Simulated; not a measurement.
# Optical response of a layer of MnO2 (model structure)

Aim: how much light one layer of MnO2 (model structure) absorbs, and at which energies. The cell was made here by substitution or stacking, whether or not such a phase is known.

Method: DFT, PBE+U, plane-wave PAW, default files, scalar-relativistic, independent-particle optical response without local fields.

## (1) Set-up

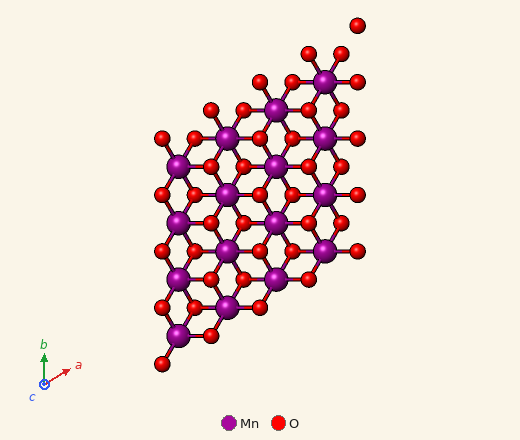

Start, viewed from above; manganese purple, oxygen red. 4×4×1 cells are drawn. Bonds to atoms that aren't drawn are left out. Some periodic images of atoms are drawn too.

The cell holds 3 atoms: 1 Mn and 2 O. Cell: a = 2.686 Å, b = 2.686 Å, c = 27.977 Å, α = 90.0°, β = 90.0°, γ = 60.0°. All S replaced by O in a single layer of MnS2. Vacuum lies along c. The height across the vacuum is the one that the program set for its solve, not the one typed.

Coordinates:

```cif
data_structure
_symmetry_space_group_name_H-M 'P 1'
_symmetry_Int_Tables_number 1
_cell_length_a 2.6859
_cell_length_b 2.6859
_cell_length_c 27.9766
_cell_angle_alpha 90.000
_cell_angle_beta 90.000
_cell_angle_gamma 60.000
_cell_volume 174.78
loop_
_atom_site_label
_atom_site_type_symbol
_atom_site_fract_x
_atom_site_fract_y
_atom_site_fract_z
_atom_site_occupancy
Mn1 Mn 0.33333 0.33333 0.33267 1
O2 O 0.00000 0.00000 0.37000 1
O3 O 0.66667 0.66667 0.29535 1
```

## (2) Relaxation

The structure was built or cut out here, so it is relaxed before any spectrum is computed.

This step: DFT, PBE+U, plane-wave PAW, default files, scalar-relativistic, relaxation.

The input, input.yaml:

```yaml
crystal:
  lattice:
    - [2.68587308, 0.0, 0.0]
    - [1.34293654, 2.32603431, 0.0]
    - [0.0, 0.0, 18.61412791]
  atoms:
    - { symbol: Mn, position: [0.33333333, 0.33333333, 0.5], spin: 4.0 }
    - { symbol: O, position: [0.0, 0.0, 0.55609466] }
    - { symbol: O, position: [0.66666667, 0.66666667, 0.44390534] }
  periodic: [true, true, false]
magnetization:
  spin_polarized: true
kpoints:
  mp_grid: { grid: [11, 11, 1] }
scf:
  occupations: { method: fermi_dirac, width: 0.05 }
hamiltonian:
  xc: pbe
  pseudopotentials: { kind: paw }
  hubbard: [{ species: Mn, l: d, u_eff: 3.9 }]
output:
  forces: true
  stress: true
relax:
  f_tol: 0.02
  max_steps: 50
  cell: {}
```

Launch:

```sh
dft run input.yaml --threads 4 --pin off --max-ram 8192MiB --backend cpu --events-out ev --progress --plain --runs-dir out
```

Numbers of over 12 decimals in the logs are rounded to 6 here.

The program printed:

```text
Warning: crystal.periodic: the lattice vector that does not repeat stood 0.000° off the slab's normal, 18.614 Å along it as the deck builds it. The run solves the slab on a vector along the normal, 27.977 Å long, with every atom where it was (on the deck's vector they left 16.53 Å outside them, and the widest stretch free of ions among them is 1.04 Å). A fractional position that the run reports is one of the run's ce [...]
crystal.periodic: the lattice vector that does not repeat stood 0.000° off the slab's normal, 18.614 Å along it as the deck builds it. The run solves the slab on a vector along the normal, 27.977 Å long, with every atom where it was (on the deck's vector they left 16.53 Å outside them, and the widest stretch free of ions among them is 1.04 Å). A fractional position that the run reports is one of the run's cell, which [...]
Mn: projections on atomic orbitals take those of the free atom [Ne] 3s2 3p6 3d5 4s2, of charge +0.00 (hamiltonian.pseudopotentials.projection_atoms); the dataset's partial waves leave at most 9.0e-7 of an orbital's norm unspanned inside its sphere
O: projections on atomic orbitals take those of the free atom [He] 2s2 2p4, of charge +0.00 (hamiltonian.pseudopotentials.projection_atoms); the dataset's partial waves leave at most 1.9e-8 of an orbital's norm unspanned inside its sphere
Engine: dft, x86_64-unknown-linux-gnu
Pseudopotentials: kind: paw
Pseudopotential: Mn, paw, valence charge 15, recommended cutoff 420 eV (normal), Mn.paw
Pseudopotential: O, paw, valence charge 6, recommended cutoff 420 eV (normal), O.paw
Functional definition: PBE
  parameter kappa = 0.804
  parameter beta = 0.066725
  exchange = pbe_x(kappa = kappa, mu = beta*pi^2/3)
  correlation = pbe_c(beta = beta)
Crystal: 3 atoms, lattice volume = 174.782 Å³
Basis set: ecut = 420 eV, 3483 PW (Γ), exchange–correlation on 36×36×384 points (8 copies of the dense FFT grid, shifted against one another)
Bands: 20, of which v1, the nominal top of the filled ones, is band 14 counted from 1 (13 counted from 0)
Symmetry: 12 space group operations
Space group: P-3m1 (ITA 164), of the structure as read, at distance tolerance 5.6e-5 Å
Magnetic group: BNS 164.85 (UNI 1315), of the structure as read, at distance tolerance 5.6e-5 Å
k-points: 16 of 121
Non-local potential: Mn, projectors of the file, l = 0: 3, l = 1: 2, l = 2: 3, l = 3: 1
Non-local potential: O, projectors of the file, l = 0: 2, l = 1: 2, l = 2: 1
PAW form: soft (Blöchl's): semilocal exchange-correlation on the pseudo side does not see the compensation charge
PAW one-centre angular grid: Mn, 590 points (default); XC on 64 Gauss nodes
PAW one-centre angular grid: O, 110 points (default); XC on 64 Gauss nodes
Initial density: superposition of atomic densities (neutral atoms: chi_scale 0, normalization atom)
Starting moments: Σ|m| = 4 μB on 1 of 3 sites
Initial wavefunctions: pseudopotential atomic-orbital guess
Functional: x = pbe(κ = 0.804, μ = 0.219515), c = pbe(β = 0.066725)
SCF iter   1: F=—  HF=-5032.256965 eV  |F-HF|=—  |Δ(HF+E_count)|=         —  Δρ=5.19e-2 (↑5.19e-2 ↓4.42e-2)  dr2=1.30e1  dr2_m=5.33e-1  M=3.000 μB ∫|m|=3.578 μB  β_m=0.30  ethr=3.10e-3  ⟨swp⟩=13.0  Hψ=5606  notcnv=0
preconditioner: auto → none  [insulator: Δε(μ)=1.931 eV  Ē_g=15.444 eV  σ=0.050 eV  W_gap=1.00  n_scr=16 (ndim 8)  ℏωp=12.2 eV  f_vac=0.806  D(μ)=0.00/eV (n_scr^D=0)  ε∞_Penn≈1.6]
SCF iter   2: F=—  HF=-5031.089407 eV  |F-HF|=—  |Δ(HF+E_count)|=    1.17e0  Δρ=3.31e-2 (↑3.31e-2 ↓2.90e-2)  dr2=5.99e0  dr2_m=1.16e-1  M=3.000 μB ∫|m|=3.607 μB  β_m=0.30  ethr=3.10e-3  ⟨swp⟩=5.6  Hψ=2318  notcnv=0  defer=52
SCF iter   3: F=—  HF=-5030.406244 eV  |F-HF|=—  |Δ(HF+E_count)|=   6.83e-1  Δρ=1.35e-2 (↑1.35e-2 ↓1.08e-2)  dr2=4.89e-1  dr2_m=9.59e-2  M=3.000 μB ∫|m|=3.584 μB  β_m=0.30  ethr=3.10e-3  ⟨swp⟩=4.5  Hψ=1986  notcnv=0  defer=48
SCF iter   4: F=—  HF=-5030.454584 eV  |F-HF|=—  |Δ(HF+E_count)|=   4.83e-2  Δρ=7.17e-3 (↑7.17e-3 ↓6.11e-3)  dr2=3.54e-2  dr2_m=4.50e-2  M=3.000 μB ∫|m|=3.531 μB  β_m=0.30  ethr=1.81e-3  ⟨swp⟩=3.4  Hψ=1285  notcnv=0  defer=53
SCF iter   5: F=—  HF=-5030.520720 eV  |F-HF|=—  |Δ(HF+E_count)|=   6.61e-2  Δρ=5.35e-3 (↑5.35e-3 ↓3.81e-3)  dr2=8.93e-3  dr2_m=3.22e-2  M=3.000 μB ∫|m|=3.476 μB  β_m=0.30  ethr=1.31e-4  ⟨swp⟩=4.2  Hψ=1515  notcnv=0  defer=59
SCF iter   6: F=—  HF=-5030.562165 eV  |F-HF|=—  |Δ(HF+E_count)|=   4.14e-2  Δρ=3.83e-3 (↑3.83e-3 ↓3.63e-3)  dr2=2.29e-4  dr2_m=2.22e-2  M=3.000 μB ∫|m|=3.430 μB  β_m=0.30  ethr=3.31e-5  ⟨swp⟩=3.4  Hψ=1372  notcnv=0  defer=59
SCF iter   7: F=—  HF=-5030.588739 eV  |F-HF|=—  |Δ(HF+E_count)|=   2.66e-2  Δρ=3.38e-3 (↑3.38e-3 ↓3.25e-3)  dr2=2.46e-5  dr2_m=1.76e-2  M=3.000 μB ∫|m|=3.390 μB  β_m=0.30  ethr=8.47e-7  ⟨swp⟩=3.8  Hψ=1567  notcnv=0  defer=59
SCF iter   8: F=—  HF=-5030.605977 eV  |F-HF|=—  |Δ(HF+E_count)|=   1.72e-2  Δρ=3.09e-3 (↑3.09e-3 ↓2.89e-3)  dr2=5.37e-5  dr2_m=1.43e-2  M=3.000 μB ∫|m|=3.356 μB  β_m=0.30  ethr=9.12e-8  ⟨swp⟩=4.4  Hψ=1708  notcnv=0  defer=59
SCF iter   9: F=—  HF=-5030.617471 eV  |F-HF|=—  |Δ(HF+E_count)|=   1.15e-2  Δρ=2.79e-3 (↑2.79e-3 ↓2.62e-3)  dr2=4.83e-5  dr2_m=1.17e-2  M=3.000 μB ∫|m|=3.326 μB  β_m=0.30  ethr=9.12e-8  ⟨swp⟩=3.6  Hψ=1433  notcnv=0  defer=59
SCF iter  10: F=—  HF=-5030.625298 eV  |F-HF|=—  |Δ(HF+E_count)|=   7.83e-3  Δρ=2.47e-3 (↑2.47e-3 ↓2.39e-3)  dr2=7.61e-6  dr2_m=9.46e-3  M=3.000 μB ∫|m|=3.301 μB  β_m=0.30  ethr=9.12e-8  ⟨swp⟩=4.1  Hψ=1621  notcnv=0  defer=60
SCF iter  11: F=—  HF=-5030.630722 eV  |F-HF|=—  |Δ(HF+E_count)|=   5.42e-3  Δρ=2.20e-3 (↑2.14e-3 ↓2.20e-3)  dr2=8.64e-6  dr2_m=7.54e-3  M=3.000 μB ∫|m|=3.280 μB  β_m=0.30  ethr=2.82e-8  ⟨swp⟩=4.4  Hψ=1657  notcnv=0  defer=60
Mixer restart at iter 11: flushing history
spin-set hold released at iteration 11 (site moments contracting): the magnetisation degrees of freedom join the quasi-Newton model from the next iteration; the mixer history was flushed
SCF iter  12: F=—  HF=-5030.634555 eV  |F-HF|=—  |Δ(HF+E_count)|=   3.83e-3  Δρ=2.06e-3 (↑2.06e-3 ↓1.85e-3)  dr2=7.04e-5  dr2_m=6.13e-3  M=3.000 μB ∫|m|=3.262 μB  β_m=0.34  ethr=2.82e-8  ⟨swp⟩=4.2  Hψ=1483  notcnv=0  defer=60
SCF iter  13: F=—  HF=-5030.644351 eV  |F-HF|=—  |Δ(HF+E_count)|=   9.80e-3  Δρ=2.39e-3 (↑5.29e-4 ↓2.39e-3)  dr2=1.43e-2  dr2_m=1.54e-3  M=3.000 μB ∫|m|=3.205 μB  β_m=0.40  ethr=2.82e-8  ⟨swp⟩=5.9  Hψ=2219  notcnv=0  defer=60
[...]
atom   3  O      0.00000000     0.00000000    -0.00189633
  max |Σ_I F_I| component: 2.17e-19 eV/Å
--- 2D stress c σ (N/m, compression-positive) ---
        0.029240       0.000000       0.000000
        0.000000       0.029240       0.000000
        0.000000       0.000000       0.000000
  P = ½ c Tr σ = 0.0292 N/m
Occupation matrices written to <dir>
--- The result so far, ahead of a search for a lower minimum behind the relaxation; the run's own can be another ---
--- Relaxed structure (7 steps of the walk, 7 accepted, 2 SCFs on fresh bases) ---
  F+E_penalty+E_count = -5031.21257701 eV   max|allowed force component| = 1.896e-3 eV/Å   (the final SCF, on the basis selected at the relaxed cell)
  cell:  # Å, volume = 206.4585 Å³
    - [2.919130, 0.0, 0.0]
    - [1.459565, 2.528041, 0.0]
    - [0.0, 0.0, 27.976613]
  atoms:
    - { symbol: Mn, position: [0.333333, 0.333333, 0.332673] }
    - { symbol: O, position: [0, 0, 0.366709] }
    - { symbol: O, position: [0.666667, 0.666667, 0.298637] }
--- Search for a lower minimum behind the relaxation: the rows below count on from the relaxation's ---
SCF iter   1: F=—  HF=-5032.878740 eV  |F-HF|=—  |Δ(HF+E_count)|=         —  Δρ=5.04e-2 (↑5.04e-2 ↓4.27e-2)  dr2=1.45e1  dr2_m=7.27e-1  M=3.000 μB ∫|m|=3.694 μB  β_m=0.30  ethr=3.10e-3  ⟨swp⟩=11.8  Hψ=4901  notcnv=0
preconditioner: auto → none  [insulator: Δε(μ)=1.308 eV  Ē_g=14.541 eV  σ=0.050 eV  W_gap=1.00  n_scr=16 (ndim 8)  ℏωp=11.3 eV  f_vac=0.811  D(μ)=0.00/eV (n_scr^D=0)  ε∞_Penn≈1.6]
SCF iter   2: F=—  HF=-5031.839238 eV  |F-HF|=—  |Δ(HF+E_count)|=    1.04e0  Δρ=3.86e-2 (↑3.86e-2 ↓2.81e-2)  dr2=7.68e0  dr2_m=1.73e-1  M=3.000 μB ∫|m|=3.985 μB  β_m=1.00  ethr=3.10e-3  ⟨swp⟩=5.2  Hψ=2208  notcnv=0  defer=49
SCF iter   3: F=—  HF=-5031.062370 eV  |F-HF|=—  |Δ(HF+E_count)|=   7.77e-1  Δρ=9.24e-3 (↑9.24e-3 ↓8.40e-3)  dr2=4.88e-1  dr2_m=1.59e-2  M=3.000 μB ∫|m|=3.955 μB  β_m=1.00  ethr=3.10e-3  ⟨swp⟩=4.0  Hψ=1920  notcnv=0  defer=45
SCF iter   4: F=—  HF=-5031.084963 eV  |F-HF|=—  |Δ(HF+E_count)|=   2.26e-2  Δρ=3.73e-3 (↑3.73e-3 ↓3.67e-3)  dr2=3.60e-2  dr2_m=3.10e-4  M=3.000 μB ∫|m|=3.967 μB  β_m=1.00  ethr=1.81e-3  ⟨swp⟩=3.2  Hψ=1234  notcnv=0  defer=45
SCF iter   5: F=—  HF=-5031.132185 eV  |F-HF|=—  |Δ(HF+E_count)|=   4.72e-2  Δρ=1.39e-3 (↑1.39e-3 ↓7.30e-4)  dr2=2.46e-3  dr2_m=1.41e-3  M=3.000 μB ∫|m|=3.929 μB  β_m=0.30  ethr=1.33e-4  ⟨swp⟩=3.8  Hψ=1446  notcnv=0  defer=47
Mixer restart at iter 5: flushing history
spin-set hold released at iteration 5 (site moments contracting): the magnetisation degrees of freedom join the quasi-Newton model from the next iteration; the mixer history was flushed
SCF iter   6: F=—  HF=-5031.161147 eV  |F-HF|=—  |Δ(HF+E_count)|=   2.90e-2  Δρ=1.30e-3 (↑1.30e-3 ↓1.25e-3)  dr2=6.17e-4  dr2_m=2.67e-3  M=3.000 μB ∫|m|=3.895 μB  β_m=0.65  ethr=9.12e-6  ⟨swp⟩=3.0  Hψ=1241  notcnv=0  defer=47
SCF iter   7: F=—  HF=-5031.216459 eV  |F-HF|=—  |Δ(HF+E_count)|=   5.53e-2  Δρ=5.25e-3 (↑5.25e-3 ↓7.49e-4)  dr2=6.93e-2  dr2_m=1.02e-2  M=3.000 μB ∫|m|=3.740 μB  β_m=0.56  ethr=2.29e-6  ⟨swp⟩=3.5  Hψ=1584  notcnv=0  defer=47
SCF iter   8: F=—  HF=-5031.210615 eV  |F-HF|=—  |Δ(HF+E_count)|=   5.84e-3  Δρ=2.56e-3 (↑2.77e-4 ↓2.56e-3)  dr2=1.13e-2  dr2_m=3.59e-3  M=3.000 μB ∫|m|=3.729 μB  β_m=0.65  ethr=2.29e-6  ⟨swp⟩=4.2  Hψ=1936  notcnv=0  defer=50
SCF iter   9: F=—  HF=-5031.212936 eV  |F-HF|=—  |Δ(HF+E_count)|=   2.32e-3  Δρ=6.62e-4 (↑6.62e-4 ↓4.73e-4)  dr2=1.46e-3  dr2_m=2.02e-4  M=3.000 μB ∫|m|=3.651 μB  β_m=0.55  ethr=2.29e-6  ⟨swp⟩=3.9  Hψ=1566  notcnv=0  defer=50
SCF iter  10: F=—  HF=-5031.212561 eV  |F-HF|=—  |Δ(HF+E_count)|=   3.75e-4  Δρ=1.59e-4 (↑1.59e-4 ↓9.27e-5)  dr2=1.52e-5  dr2_m=2.83e-5  M=3.000 μB ∫|m|=3.630 μB  β_m=0.78  ethr=2.29e-6  ⟨swp⟩=3.3  Hψ=1435  notcnv=0  defer=50
SCF iter  11: F=—  HF=-5031.212575 eV  |F-HF|=—  |Δ(HF+E_count)|=   1.39e-5  Δρ=5.00e-5 (↑5.00e-5 ↓4.50e-5)  dr2=2.28e-6  dr2_m=3.66e-6  M=3.000 μB ∫|m|=3.627 μB  β_m=0.89  ethr=5.61e-8  ⟨swp⟩=3.4  Hψ=1223  notcnv=0  defer=50
SCF iter  12: F=—  HF=-5031.212577 eV  |F-HF|=—  |Δ(HF+E_count)|=   2.50e-6  Δρ=1.19e-5 (↑1.19e-5 ↓9.38e-6)  dr2=4.38e-7  dr2_m=1.12e-7  M=3.000 μB ∫|m|=3.625 μB  β_m=0.78  ethr=8.43e-9  ⟨swp⟩=3.2  Hψ=1271  notcnv=0  defer=50
iter 13 met the thresholds in force, and the SCF goes on: an eigenvalue changes by 0.92 meV, over its tolerance of 0.50 meV (output.eigenvalues, Limitations)
SCF iter  13: F=-5031.212577 eV  HF=-5031.212577 eV  |F-HF|=2.42e-8  |Δ(HF+E_count)|=   1.27e-7  Δρ=2.73e-6 (↑2.73e-6 ↓1.59e-6)  dr2=3.14e-8  dr2_m=2.83e-9  M=3.000 μB ∫|m|=3.625 μB  β_m=0.79  ethr=3.70e-10  ⟨swp⟩=4.1  Hψ=1757  notcnv=0
SCF iter  14: F=-5031.212577 eV  HF=-5031.212577 eV  |F-HF|=9.19e-11  |Δ(HF+E_count)|=   1.81e-9  Δρ=2.99e-7 (↑2.99e-7 ↓1.59e-7)  dr2=4.18e-11  dr2_m=8.99e-11  M=3.000 μB ∫|m|=3.625 μB  ethr=1.16e-10  ⟨swp⟩=1.3  Hψ=1740  notcnv=0
SCF 1 converged in 14 iterations: F = -5031.212577 eV  dr2 = 4.18e-11
a single-point calculation of the run's input, under the relaxation's own `scf.mixing.negative_modes` where the relaxation goes by `scf.lower_state_search: light` itself or types `scf.max_iter`, was made at the relaxed geometry, from the atoms, in 14 SCF iterations in all. It converged +0.0 meV from the relaxation's final energy, with moments (2.86, -0.14, -0.14 Bohr magnetons, atom by atom), which does not count as lower, and the relaxation's result stands. No further magnetic order was relaxed to its end, and one can end lower (see `relax.adjacent_minimum`).
SCF converged after 10 iterations
an eigenvalue changed by more than its tolerance at an iteration that met the thresholds in force, so the SCF went on 1 time: the last check found none over its tolerance
Magnetization: 3.0000 μB (15.0000 up, 12.0000 down)
Absolute magnetization: 3.6259 μB (∫|ρ↑−ρ↓|, with the PAW one-centre terms)
Spin contamination: 0.1496 ħ² per cell (⟨S²⟩ above its minimum at these occupations)
Per-site moments (μB) at R_I (Å): [(2.862186, 0.798498), (-0.139380, 0.798498), (-0.139380, 0.798498)]
Free energy (F): -5031.212577 eV
Harris-Foulkes:  -5031.212577 eV  (|F-HF|=1.73e-11)
Internal energy: -5031.212577 eV  (E = F + TS)
E sigma→0 (E₀):  -5031.212577 eV
Fermi energy:    -7.346046 eV
--- Per-component energies (eV) ---
  E_band       = -785.167316
  E_kinetic    = 645.909827
  E_local      = -57237.155041  (includes V_loc(G=0)·N_el)
  E_nonlocal   = 334.133504
  E_hartree    = 28084.471654
  E_xc         = -259.832473
  E_vxc        = -331.871626  (∫ρ·V_xc dr)
  E_hubbard    = 2.303770  (on-site DFT+U / exact-exchange correction)
  E_vhub       = -5.142806  (the Hubbard potential's part of the band-sum identity)
  E_paw        = -1610.842043  (= ΣΔE_a)
  E_vpaw       = -359.989309  (= ΣTr[D̂ρ^β])
  E_aug_tail   = 0.004840  (compensation charges beyond the density's cutoff)
  E_ewald      = 25009.793385
  E_smearing   = -0.000000  (= −TS)
  E_closure    = -0.000000  (closes the sum)
  Σ components = -5031.212577   (vs F -5031.212577, Δ=0.00e0)
--- Forces (eV/Å), atoms counted from 1 ---
  atom   1  Mn     0.00000000     0.00000000     0.00000000
  atom   2  O      0.00000000    -0.00000000     0.00189633
  atom   3  O      0.00000000     0.00000000    -0.00189633
  max |Σ_I F_I| component: 2.17e-19 eV/Å
--- 2D stress c σ (N/m, compression-positive) ---
        0.029240       0.000000       0.000000
        0.000000       0.029240       0.000000
        0.000000       0.000000       0.000000
  P = ½ c Tr σ = 0.0292 N/m
--- Relaxed structure (7 steps of the walk, 7 accepted, 2 SCFs on fresh bases) ---
  F+E_penalty+E_count = -5031.21257701 eV   max|allowed force component| = 1.896e-3 eV/Å   (the final SCF, on the basis selected at the relaxed cell)
  cell:  # Å, volume = 206.4585 Å³
    - [2.919130, 0.0, 0.0]
    - [1.459565, 2.528041, 0.0]
    - [0.0, 0.0, 27.976613]
  atoms:
    - { symbol: Mn, position: [0.333333, 0.333333, 0.332673] }
    - { symbol: O, position: [0, 0, 0.366709] }
    - { symbol: O, position: [0.666667, 0.666667, 0.298637] }
```

Elapsed: 14 s, on 4 threads of Intel Xeon 6975P-C (Granite Rapids), shared host; peak memory 0.65 GiB; 48 s of CPU time.

With the open boundary the program solves in a cell lengthened to 28.0 Å along the normal; volumes below are of that cell.

The steps of the relaxation:

```tsv
step	energy less that of the first step (eV)	largest force component (eV/Å)	volume (Å³)
1	0.0000	0.1392	174.78
2	-0.4241	0.2910	191.23
3	-0.4971	0.0795	200.93
4	-0.4978	0.0092	202.47
5	-0.4977	0.0002	202.57
6*	-0.5611	0.0051	202.57
7	-0.5651	0.0025	205.70
8	-0.5647	0.0017	206.46
9*	-0.5680	0.0019	206.46
9*	-0.5680	0.0019	206.46
```

Relaxation steps marked * repeat the geometry before them on a plane-wave basis chosen anew for their cell, so energy and pressure can jump there.

Forces are held to the 12 operations that the run works with; a distortion that breaks them can't arise in this run.

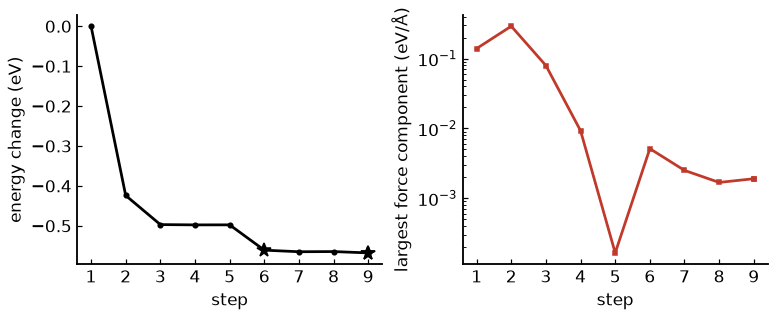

Energy and largest force along the relaxation. Stars mark steps on a basis chosen anew.

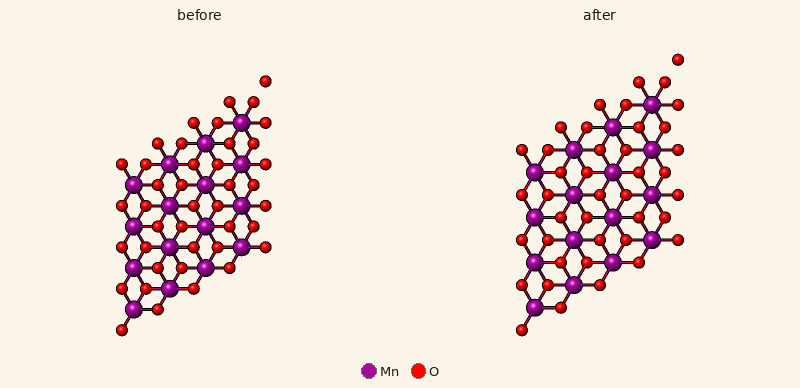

Before and after, at one scale. Bonds to atoms that aren't drawn are left out.

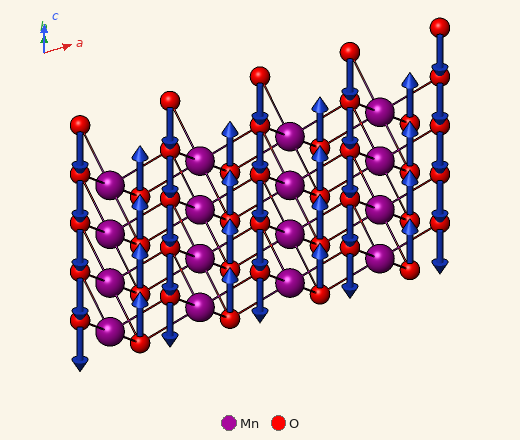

Displacements in the relaxation, exaggerated, measured against the changing cell; the longest in the cell stands for 0.09 Å. Bonds to atoms that aren't drawn are left out. 4×4×1 cells are drawn. Some periodic images of atoms are drawn too.

```tsv
cell as run	before	after	change
a (Å)	2.686	2.919	+8.7 %
b (Å)	2.686	2.919	+8.7 %
```

The atoms that moved most (Å, along periodic axes as changes of fractional coordinates times the final cell, across vacuum about the mean position):

```tsv
atom	dx	dy	dz	length
O3	0.000	0.000	0.092	0.092
O2	0.000	0.000	-0.092	0.092
```

The relaxed structure:

```cif
data_structure
_symmetry_space_group_name_H-M 'P 1'
_symmetry_Int_Tables_number 1
_cell_length_a 2.9191
_cell_length_b 2.9191
_cell_length_c 27.9766
_cell_angle_alpha 90.000
_cell_angle_beta 90.000
_cell_angle_gamma 60.000
_cell_volume 206.46
loop_
_atom_site_label
_atom_site_type_symbol
_atom_site_fract_x
_atom_site_fract_y
_atom_site_fract_z
_atom_site_occupancy
Mn1 Mn 0.33333 0.33333 0.33267 1
O2 O 0.00000 0.00000 0.36671 1
O3 O 0.66667 0.66667 0.29864 1
```

The relaxation ends with a largest force component of 0.0019 eV/Å.

(Continued in part 2 of 2.)

[Logs are printed without paths, hosts, clocks, repeated set-up lines and the standing remarks that a program may print on its own settings, such as how far it seeks lower states.]

[Hosts, paths, dates, database ids (printed as entryN), source tags and the programs' standing remarks are cut or masked in the printed files.]
